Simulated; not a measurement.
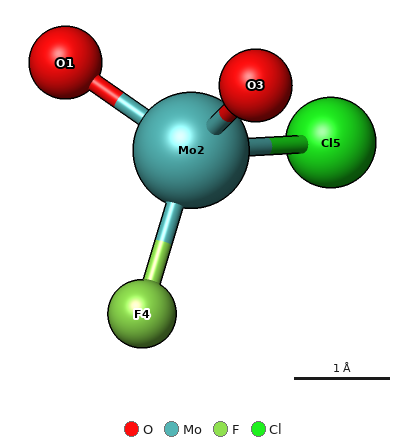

Fig. 1: The structure as given in the input (ball-and-stick view, seen at a tilt; atoms are numbered from 1 in the order of the input). Sticks mark near contacts.

**Single-point calculation of MoClO2F**

System: MoClO2F, SMILES [O]=[Mo](=[O])([F])[Cl].
Method: RKS LC-wPBE/def2-TZVPP.

The geometry comes from this level: PBE0-D4/def2-TZVP.

**Input file**
```yaml
crystal:
  periodic: [false, false, false]
  atoms:
    - {symbol: O, position_ang: [-0.550499, -0.162399, 1.591086]}
    - {symbol: Mo, position_ang: [0.006268, -0.103759, 0.025437]}
    - {symbol: O, position_ang: [1.496361, -0.841528, 0.023675]}
    - {symbol: F, position_ang: [-1.144242, -1.004011, -1.086958]}
    - {symbol: Cl, position_ang: [0.242013, 2.037996, -0.594639]}
basis:
  gaussian: {orbitals: def2-TZVPP}
hamiltonian: {xc: {name: LC-wPBE}}
output: {orbitals: {seedname: orbitals}}
```

Hardware: 4 threads of Arm Neoverse V1, 23 GiB of memory available, shared host.

Command:
```bash
dft run in.yaml --threads 4 --pin off --events-out ev --progress --plain --max-ram 10444MiB
```

**Output**
```
Functional definition: LC-wPBE
  name "LC-wPBE"
  cite "Vydrov & Scuseria, J. Chem. Phys. 125, 234109 (2006) doi:10.1063/1.2409292"
  cite "Heyd & Scuseria, J. Chem. Phys. 120, 7274 (2004) doi:10.1063/1.1668634"
  cite "Ernzerhof & Perdew, J. Chem. Phys. 109, 3313 (1998) doi:10.1063/1.476928"
  cite "Perdew, Burke & Ernzerhof, Phys. Rev. Lett. 77, 3865 (1996) doi:10.1103/PhysRevLett.77.3865"
  parent pbe
  parameter omega = 0.4/bohr
  exchange = pbe_x_sr(omega) + exact_x_lr(omega)
  correlation = pbe_c
1051 factors; their error is unknown
278 factors; integrals over basis functions are off by at most 4.7e-5 eV
mean field evaluation 1: about -21173.3353 eV, gradient 1.0e2 eV
mean field evaluation 2: about -21049.7876 eV, gradient 3.0e2 eV
mean field evaluation 4: about -21190.6258 eV, gradient 1.7e1 eV
mean field evaluation 8: about -21190.9947 eV, gradient 2.6e-1 eV
mean field evaluation 16: about -21190.9815 eV, gradient 6.5e-4 eV
mean field -21190.98151682 eV, -778.7542069800 hartree, gradient 4.1e-5 eV, S^2 0.000000; 0 other end points of the search recorded, 0 dependent functions left out
reference -21190.98151683 eV, -778.7542069803 hartree; 28, 28 occupied and 163, 163 virtual orbitals, 1051 factors
Total energy: -21190.98151683 eV, -778.7542069803 hartree
```

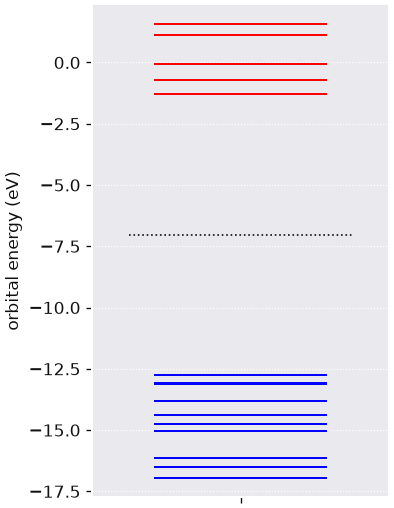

Fig. 2: Orbital energies near the frontier; the dotted line parts filled from empty levels, and levels within 0.02 eV of each other stand side by side. Highest filled −12.76 eV, lowest empty −1.28 eV, 11.48 eV apart.

**Summary**

```json
{"quantity": "outcome", "value": "converged"}
{"quantity": "total energy", "value": "−21190.9815 eV"}
{"quantity": "SCF solution under orbital rotations", "value": "stable"}
{"quantity": "HOMO", "value": "−12.76 eV"}
{"quantity": "LUMO", "value": "−1.28 eV"}
{"quantity": "wall time", "value": "2.1 s (CPU time 7.4 s)"}
{"quantity": "peak memory", "value": "0.29 GiB"}
```
